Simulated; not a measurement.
# Bands by layer and vacuum level of the (111) face of CsCl-type RuSi (slab Ru8Si9), part 2 of 4

Wanted: the bands by layer, the work function or ionisation potential, and valence spectra of the (111) face of CsCl-type RuSi (slab Ru8Si9).

DFT, PBEsol, plane-wave PAW, default files, scalar-relativistic (the session's first sound run).

So far, work function, upper face (eV): step 3 (relaxing the atoms) 5.04.

### 4. Layer-resolved bands, DOS and potential

This is the main run. States are solved along the surface zone's path and weighed by where they lie along the normal, since photoemission sees the top layers.

File input.yaml:

```yaml
crystal:
  lattice:
    - [4.1240222094, 0.0, 0.0]
    - [2.0620111047, 3.5715079991, 0.0]
    - [0.0, 0.0, 26.4690001344]
  atoms:
    - { symbol: Si, position: [0.3333333333, 0.3333333333, 0.7508743553] }
    - { symbol: Ru, position: [0.6666666667, 0.6666666667, 0.7192866005] }
    - { symbol: Si, position: [0.0, 0.0, 0.6971132505] }
    - { symbol: Ru, position: [0.3333333333, 0.3333333333, 0.6573431724] }
    - { symbol: Si, position: [0.6666666667, 0.6666666667, 0.6281217723] }
    - { symbol: Ru, position: [0.0, 0.0, 0.595411142] }
    - { symbol: Si, position: [0.3333333333, 0.3333333333, 0.563607428] }
    - { symbol: Ru, position: [0.6666666667, 0.6666666667, 0.531803714] }
    - { symbol: Si, position: [0.0, 0.0, 0.5] }
    - { symbol: Ru, position: [0.3333333333, 0.3333333333, 0.468196286] }
    - { symbol: Si, position: [0.6666666667, 0.6666666667, 0.436392572] }
    - { symbol: Ru, position: [0.0, 0.0, 0.404588858] }
    - { symbol: Si, position: [0.3333333333, 0.3333333333, 0.3718782277] }
    - { symbol: Ru, position: [0.6666666667, 0.6666666667, 0.3426568276] }
    - { symbol: Si, position: [0.0, 0.0, 0.3028867495] }
    - { symbol: Ru, position: [0.3333333333, 0.3333333333, 0.2807133995] }
    - { symbol: Si, position: [0.6666666667, 0.6666666667, 0.2491256447] }
kpoints:
  mp_grid: { grid: [12, 12, 1] }
scf:
  occupations: { method: fermi_dirac, width: 0.05 }
  n_extra_bands: 14
hamiltonian:
  xc: pbesol
  pseudopotentials: { kind: paw }
output:
  forces: true
  write_potential: true
  volumetric_format: []
  dos:
    projected:
      site_lists:
        layer_1: [0]
        layer_2: [1]
        layer_3: [2]
        middle: [6, 7, 8, 9, 10]
        other_layers: [3, 4, 5, 11, 12, 13, 14, 15, 16]
    de: 0.05
    e_range: [-30, 12]
    method: { smearing: { sigma: 0.15, scheme: gaussian } }
  eigenstates:
    kpoints:
      - [-0.33333333, 0.33333333, 0.0]
      - [-0.375, 0.3125, 0.0]
      - [-0.41666667, 0.29166667, 0.0]
      - [-0.45833333, 0.27083333, 0.0]
      - [0.5, 0.25, 0.0]
      - [0.45833333, 0.22916667, 0.0]
      # [... 30 more points ...]
      - [-0.375, 0.25, 0.0]
      - [-0.35416667, 0.29166667, 0.0]
    e_range: [-8.0, 4.0]
    unfold:
      supercell_matrix: [[1, 0, 0], [0, 1, 0], [0, 0, 1]]
      layers:
        axis: 3
        edges: [0.098005, 0.357267, 0.391857, 0.608143, 0.642732, 0.901993]
```

The run is started by

```bash
$ dft run input.yaml --threads 4 --pin off --max-ram 14336MiB --backend cpu --events-out ev --progress --plain --runs-dir out
```

Numbers of over 12 decimals in the logs are rounded to 6 here.

Log:

```text
[...]
Crystal: 17 atoms, lattice volume = 389.861 Å³
Basis set: ecut = 420 eV, 7541 PW (Γ), exchange–correlation on 60×60×360 points (8 copies of the dense FFT grid, shifted against one another)
Bands: 96, of which v1, the nominal top of the filled ones, is band 82 counted from 1 (81 counted from 0)
Symmetry: 12 space group operations
[...]
k-points: 19 of 144
[...]
SCF iter   1: F=—  HF=-52134.008284 eV  |F-HF|=—  |Δ(HF+E_count)|=         —  Δρ=8.08e-3  dr2=4.86e-1  ethr=1.77e-3  ⟨swp⟩=10.1  Hψ=10128  notcnv=0  defer=19
[...]
SCF iter   8: F=-52133.952220 eV  HF=-52133.952220 eV  |F-HF|=4.77e-8  |Δ(HF+E_count)|=   6.38e-7  Δρ=3.91e-6  dr2=6.95e-8  ethr=6.10e-11  ⟨swp⟩=23.1  Hψ=19081  notcnv=0
SCF 1 converged in 8 iterations: F = -52133.952220 eV  dr2 = 6.95e-8
[...]
SCF converged after 8 iterations
Free energy (F): -52133.952220 eV
[...]
Internal energy: -52133.920913 eV  (E = F + TS)
E sigma→0 (E₀):  -52133.936567 eV
Entropy (-TS):   -0.031307 eV (-1.842 meV/atom)
Fermi energy:    7.891011 eV
[...]
--- Forces (eV/Å), atoms counted from 1 ---
  atom   1  Si     0.00000000     0.00000000    -0.01158208
  atom   2  Ru     0.00000000     0.00000000     0.00444621
  atom   3  Si    -0.00000000     0.00000000     0.00122494
  atom   4  Ru    -0.00000000     0.00000000     0.00978654
  atom   5  Si     0.00000000    -0.00000000     0.00182408
  atom   6  Ru     0.00000000    -0.00000000    -0.29867991
  atom   7  Si     0.00000000    -0.00000000    -0.02082555
  atom   8  Ru     0.00000000    -0.00000000    -0.16009152
  atom   9  Si     0.00000000     0.00000000     0.00000000
  atom  10  Ru     0.00000000     0.00000000     0.16009152
  atom  11  Si    -0.00000000     0.00000000     0.02082555
  atom  12  Ru     0.00000000     0.00000000     0.29867991
  atom  13  Si    -0.00000000     0.00000000    -0.00182408
  atom  14  Ru     0.00000000    -0.00000000    -0.00978654
  atom  15  Si    -0.00000000    -0.00000000    -0.00122494
  atom  16  Ru     0.00000000    -0.00000000    -0.00444621
  atom  17  Si     0.00000000    -0.00000000     0.01158208
  max |Σ_I F_I| component: 3.59e-17 eV/Å
--- Band table (eV; the first three rows and the last of 19) ---
  k-point 0: bands = [... 78 lower, 7.6472, 7.7833, 8.5132, 8.5132, 8.6403, 9.4459, 9.7953, 10.5328, ... 10 higher]
  k-point 1: bands = [... 78 lower, 7.5995, 8.0243, 8.2129, 8.4689, 8.7936, 9.6073, 9.7960, 9.9901, ... 10 higher]
  k-point 2: bands = [... 78 lower, 7.4141, 7.9403, 8.3045, 8.3599, 8.7291, 9.0769, 9.1891, 9.3867, ... 10 higher]
  k-point 18: bands = [... 78 lower, 6.4117, 6.4299, 6.4299, 7.6049, 7.6049, 8.6939, 8.6939, 9.1439, ... 10 higher]
```

Wall time 49 s (4 threads of Arm Neoverse V1, shared host); peak memory 1.7 GiB; 3.2 min of CPU time.

Numbers from this step:

- zero of energy: Fermi level
- share of occupied states in no projected shell: 0.0145 of the occupied states in the window
- DOS at the Fermi level: 3.661 states/eV/cell

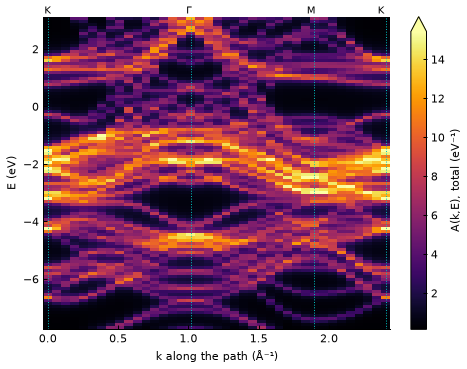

A(k,E), total over k along the path and E. Zero: Fermi level.

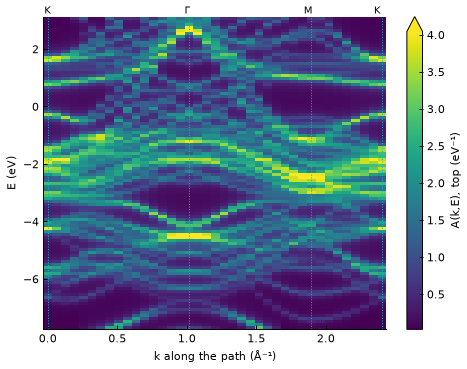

A(k,E), top over k along the path and E. Zero: Fermi level.

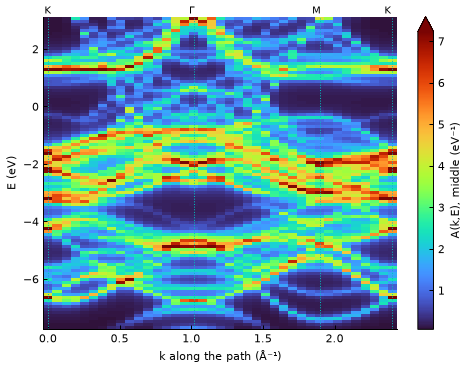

A(k,E), middle over k along the path and E. Zero: Fermi level.

Peaks of A(k,E) at the labelled points: for each region the eleven nearest the zero at most, each over 6 % of that point's highest, and the highest may be left out; weight and spread sum the levels within three half widths or 0.3 eV, so near peaks share levels. Peaks of the spectral function, the first 40 of 99 rows:

```csv
point,weight on,E (eV),A (1/eV),weight near the peak,rms spread of levels (eV)
K,total,-3.02,14.36,7,0.106
K,total,-2.7,10.12,4,0.147
K,total,-2.2,18.01,8,0.133
K,total,-1.96,15.65,9,0.16
K,total,-1.82,13.69,8,0.161
K,total,-1.6,15.27,8,0.134
K,total,-1.48,16.61,6,0.074
K,total,-0.28,8.243,2,0
K,total,0.8,8.516,2,0
K,total,1.32,11.26,3,0.038
K,total,1.64,15.76,4,0.02
K,top,-3.14,2.912,1.307,0.091
K,top,-3.02,3.347,1.307,0.091
K,top,-2.7,2.937,1.006,0.143
K,top,-2.18,3.731,1.873,0.139
K,top,-1.96,3.968,2.189,0.157
K,top,-1.82,3.795,1.839,0.148
K,top,-1.48,4.24,1.313,0.068
K,top,-0.28,3.605,0.89,0
K,top,0.8,3.772,0.925,0
K,top,1.34,0.935,0.576,0.141
K,top,1.66,4.709,1.234,0.019
K,middle,-3.2,8.784,3.364,0.105
K,middle,-3.02,5.126,3.364,0.105
K,middle,-2.7,2.777,1.193,0.144
K,middle,-2.2,9.028,3.478,0.124
K,middle,-1.96,5.952,3.754,0.156
K,middle,-1.82,4.795,3.365,0.165
K,middle,-1.62,7.525,3.19,0.115
K,middle,-0.28,0.598,0.119,0
K,middle,0.8,0.808,0.125,0
K,middle,1.32,8.109,2.385,0.039
K,middle,1.62,4.139,2.406,0.146
Γ,total,-2.26,10.03,5,0.126
Γ,total,-2,14.88,8,0.179
Γ,total,-1.82,13.18,6,0.103
Γ,total,-1.5,6.448,4,0.226
Γ,total,-1.18,15.45,5,0.113
Γ,total,-0.78,10.18,3,0.068
Γ,total,-0.44,6.231,3,0.098
```

The DOS has structure finer than the step of the table below, so its rows give means over 1 eV, whole bins alone (the curve runs from -14.6 to 2.83 eV). Peaks (eV: height): total -4.7: 13.7, -2.4: 19.7, -1.9: 21.8, 1.3: 14.4; Ru 4d -4.7: 9.28, -2.4: 15.7, -1.9: 17.8, 1.3: 8.88; Si 3p -5.6: 5.55, -4.3: 4.47, -2.5: 3.19, 1.4: 3.98; Si 3s -9.2: 5.26, -8.1: 2.85, 0.9: 1.36; Ru 5s -11.2: 0.883, -10.6: 0.887, -10.1: 0.771, -5.6: 0.680.

* holds the states left over by the projection beside any projected weight of its own. DOS against E, zero at the Fermi level; means over each step; values in states/eV/cell:

```csv
E (eV),total,Ru 4d,Si 3p,Si 3s,Ru 5s,Ru 5p*
-14,0,0,0,0,0,0
-13,0.152,1.7e-4,0.00558,0.0557,0.0896,4.9e-4
-12,1.05,0.00831,0.103,0.416,0.511,0.00925
-11,2.09,0.0720,0.343,0.939,0.702,0.0309
-10,3.66,0.406,0.668,1.89,0.623,0.0680
-9,6.40,1.89,0.840,3.35,0.220,0.0989
-8,3.81,1.20,0.825,1.60,0.152,0.0420
-7,2.70,0.992,1.07,0.416,0.189,0.0269
-6,8.53,3.84,3.77,0.346,0.462,0.115
-5,10.9,6.42,3.76,0.250,0.231,0.213
-4,9.92,6.51,2.84,0.272,0.107,0.187
-3,15.1,11.9,2.28,0.401,0.303,0.227
-2,19.2,15.4,2.61,0.314,0.402,0.407
-1,13.6,10.3,2.22,0.416,0.272,0.415
0,4.47,2.37,1.27,0.411,0.126,0.284
1,9.45,5.39,2.68,0.908,0.205,0.263
2,8.97,4.12,3.35,0.957,0.157,0.386
```

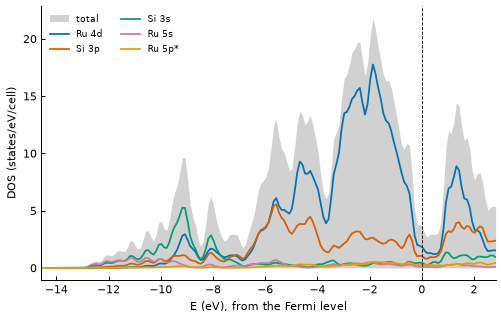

DOS, plotted against E.

Sums over each group's atoms; a table of it gives point samples, which can step over narrow peaks. Table of DOS of the group by E, zero at the Fermi level; 7 of 14 lines; values in states/eV:

```csv
E (eV),other layers: Ru 4d,middle: Ru 4d,other layers: Si 3p,layer 2: Ru 4d,middle: Si 3p,other layers: Si 3s,middle: Si 3s
-14,0,0,0,0,0,0,0
-13,1.5e-5,1.0e-5,4.2e-4,0,2.3e-4,0.00325,0.00805
-12,0.00413,0.00186,0.0315,5.5e-4,0.0514,0.180,0.190
-11,0.0308,0.0200,0.131,0.00525,0.140,0.373,0.347
-10,0.203,0.117,0.308,0.0268,0.269,0.727,0.812
-9,1.64,0.629,0.379,0.175,0.364,2.17,1.17
-8,1.02,0.143,0.565,0.368,0.126,1.06,0.236
-7,0.494,0.296,0.327,0.0511,0.583,0.180,0.0382
-6,2.14,1.21,1.46,0.224,1.84,0.117,0.112
-5,3.37,1.56,1.45,0.556,1.12,0.101,0.0773
-4,4.11,1.82,1.30,0.848,0.888,0.143,0.0159
-3,7.51,3.77,0.962,1.35,0.607,0.162,0.0256
-2,9.72,3.74,1.21,2.45,0.676,0.119,0.102
-1,7.08,1.95,1.01,1.34,0.434,0.169,0.0961
0,1.03,0.398,0.425,0.316,0.192,0.183,0.128
1,3.70,1.36,1.36,1.03,0.565,0.563,0.224
2,2.66,0.703,1.54,0.465,0.917,0.389,0.317
```

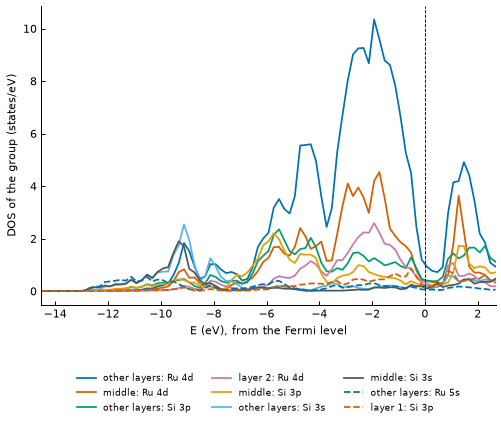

DOS of the group against E.

This run's widths, added to any smearing of the DOS itself: Gaussian 0.35 eV, Lorentzian 0.2 eV plus 0.03 an eV of depth. Intensity against binding energy, zero at the Fermi level; values in % of the maximum within 13 eV:

```csv
binding energy (eV),21.2 eV,40.8 eV,400 eV,1486.7 eV,5414.7 eV
0,12.7,12.9,13.3,13.3,14.3
2,98.7,99.0,98.7,98.5,98.4
4,45.5,44.9,46.9,46.4,46.7
6,24.2,22.5,26.8,26.5,29.5
8,10.2,11.5,14.0,14.8,22.8
10,4.19,4.45,7.95,9.72,20.6
12,-,0.768,1.73,2.39,6.84
14,-,0.252,0.349,0.400,0.743
```

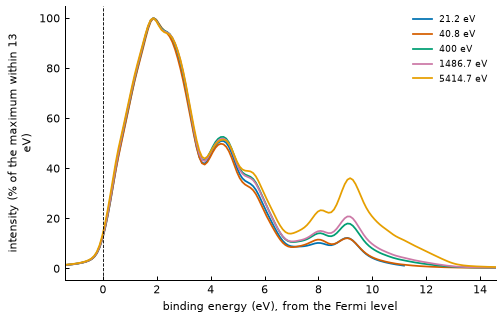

Intensity, plotted against binding energy.

Maxima picked by a test of local sharpness, so broad peaks and shoulders can be missing; peaks within 0.45 eV of a curve's cut are left out. Valence peaks, by row:

```csv
photon energy (eV),binding energy (eV),height (% of the maximum within 13 eV),main shell,its share (%)
21.2,9.05,12.2,Ru 4d,91.88
21.2,8,10.19,Ru 4d,92.52
21.2,4.45,50.97,Ru 4d,97.84
21.2,1.85,100,Ru 4d,99.09
40.8,9.05,12.1,Ru 4d,84.38
40.8,8,11.53,Ru 4d,85.31
40.8,4.4,49.82,Ru 4d,96.88
40.8,1.9,100,Ru 4d,98.61
400,9.1,17.98,Ru 4d,60.53
400,8.05,14.09,Ru 4d,64.83
400,4.45,52.6,Ru 4d,92.35
400,1.85,100,Ru 4d,96.41
1487,9.1,20.84,Ru 4d,53.98
1487,8.05,14.99,Ru 4d,60.61
1487,4.45,51.9,Ru 4d,95.19
1487,1.85,100,Ru 4d,97.07
5415,9.15,36.05,Si 3s,63.06
5415,8.1,23.28,Si 3s,55.55
5415,4.45,51.46,Ru 4d,92.6
5415,1.85,100,Ru 4d,93.17
```

The planar mean, electrostatic potential oscillates, so the rows of the table below give means over windows of 1.62 Å about each position, cut where the curve ends. Its maxima inside the range that stand out by 2 % of the span (Å: eV): 8.4: -10.5, 9.9: -11.8, 11.6: -11.5, 13.2: -11.4, 14.9: -11.5, 16.6: -11.8, 18.1: -10.5. Its minima: 7.5: -17.3, 9.3: -14.8, 10.7: -14.7, 12.4: -14.9, 14.1: -14.9, 15.7: -14.7, 17.2: -14.8, 19.0: -17.3.

From the Fermi level. Table of planar mean, electrostatic potential by z; means over each step:

```csv
z (Å),"planar mean, electrostatic potential (eV)"
0.81,5.04
2.43,5.04
4.05,4.99
5.67,1.16
7.29,-13.9
8.91,-12.8
10.53,-13.4
12.15,-13.5
13.77,-13.5
15.39,-13.3
17.01,-13.2
18.63,-14.2
20.25,-3.84
21.87,4.78
23.49,5.04
25.11,5.04
```

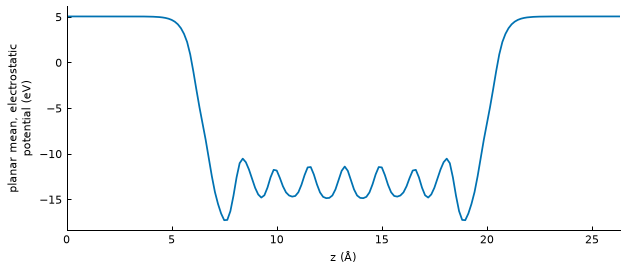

Planar mean, electrostatic potential, plotted against z.

The intensity has structure finer than the step of the table below, so its rows give means over 2 eV, whole bins alone (the curve runs from -14.6 to 1.43 eV). Peaks (eV: height): Si K-beta -5.6: 99.8, -2.5: 70.1; Si K-beta, E along x -5.6: 103, -2.4: 67.1; Si K-beta, E along y -5.6: 103, -2.4: 67.1; Si K-beta, E along z -5.6: 92.4, -2.6: 76.9; Si L2,3 -9.2: 99.9.

Shapes are the site's partial DOS without matrix elements, which overweights lines from ligand s bands. Intensity against emission energy less the core level's binding energy, zero at the Fermi level; means over each step; values in % of the unpolarised maximum:

```csv
emission energy less the core level's binding energy (eV),Si K-beta,"Si K-beta, E along x","Si K-beta, E along y","Si K-beta, E along z","Si L2,3",Ru L-beta2
-12,5.12,5.01,5.01,5.35,12.5,4.36
-10,17.6,17.8,17.8,17.2,56.9,10.7
-8,26.0,26.5,26.5,25.0,42.0,19.7
-6,76.2,79.3,79.3,70.0,9.75,40.1
-4,73.9,73.2,73.2,75.2,8.36,72.1
-2,63.9,62.4,62.4,66.7,10.1,94.0
0,27.3,29.9,29.9,21.2,5.76,44.0
```

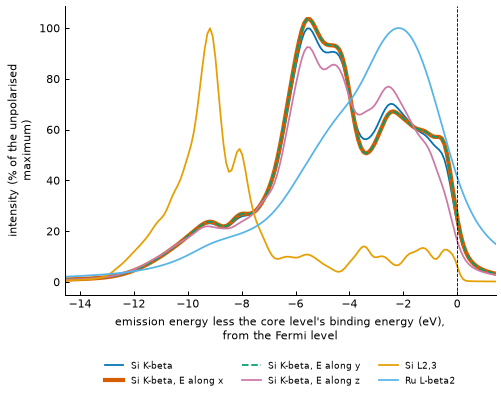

Intensity against emission energy less the core level's binding energy.

Recipe: projected DOS times atomic cross section and asymmetry factor (linear light, 54.7° from the polarisation), occupied states only, Fermi edge at 300 K, a Lorentzian width of 0.2 eV growing by 0.03 eV per eV of binding energy, and a resolution of 0.35 eV. Each atom is damped by exp[−depth/(λ cos θ)], θ = 0° from the normal, λ from the universal curve. Curves are cut 10 eV under the photon energy, above any shell that the free atom's threshold puts out of reach, or at the lower edge of the window: 11.2 eV at 21.2 eV, 14.6 eV at 40.8 eV, 14.6 eV at 400 eV, 14.6 eV at 1486.7 eV and 14.6 eV at 5414.7 eV. A star in tables and legends marks shells that hold the states left over by the projection (1.5 % of the filled ones), a stand-in for orbitals that the files don't project on. Matrix elements of the solid and inelastic losses aren't modelled, nor non-dipole terms, which matter above 3 keV.

Share of each shell in the spectrum's area (%), by photon energy:

```csv
shell,21.2 eV,40.8 eV,400 eV,1486.7 eV,5414.7 eV
Si 3s,0.6,1.6,5.1,7.0,15.7
Si 3p,1.5,2.2,5.0,2.3,1.6
Ru 5s,0.0,0.1,0.5,1.2,5.9
Ru 4d,97.7,96.1,89.3,89.2,76.2
```

Regions along c: top from 17.0 to 23.9 Å, middle from 10.4 to 16.1 Å.

States with weight above 0.08 nearest the zero at K of the zone, within the window kept, -8.0 to 3.1 eV (levels that the program groups as degenerate share a row):

```csv
E (eV),"weight, total","weight, top","weight, middle"
-1.63,2.00,0.26,1.23
-1.55,1.00,0.19,0.43
-1.48,1.00,0.12,0.60
-1.46,2.00,0.74,0.35
-0.29,2.00,0.89,0.12
0.80,2.00,0.93,0.12
1.25,1.00,0.04,0.90
1.33,2.00,0.11,1.48
1.63,2.00,0.42,0.80
1.66,1.00,0.41,0.04
```

States with weight above 0.08 nearest the zero at Γ of the zone, within the window kept, -8.0 to 3.1 eV (levels that the program groups as degenerate share a row):

```csv
E (eV),"weight, total","weight, top","weight, middle"
-1.49,1.00,0.28,0.30
-1.22,2.00,0.61,0.66
-1.16,2.00,0.47,0.63
-0.91,1.00,0.14,0.58
-0.77,2.00,0.27,1.24
-0.45,1.00,0.27,0.32
-0.24,2.00,0.56,0.60
-0.11,1.00,0.31,0.25
0.62,2.00,0.35,1.05
0.75,1.00,0.35,0.24
```

The largest force component on a free atom is 0.012 eV/Å, so the atoms are at rest for these settings too. At the Fermi level the DOS is 3.66 states/eV a cell, and on the broadened curves Ru 4d holds 50 % of the total there.

(Continued in part 3 of 4.)

[Logs are printed without paths, hosts, clocks, repeated set-up lines and the standing remarks that a program may print on its own settings, such as how far it seeks lower states.]

[Hosts, paths, dates, database ids (printed as entryN), source tags and the programs' standing remarks are cut or masked in the printed files.]

[Maps of the electrostatic potential energy from the program leave out the sawtooth potential of an applied field or a dipole correction, so their vacuum need not be flat; work functions include it.]
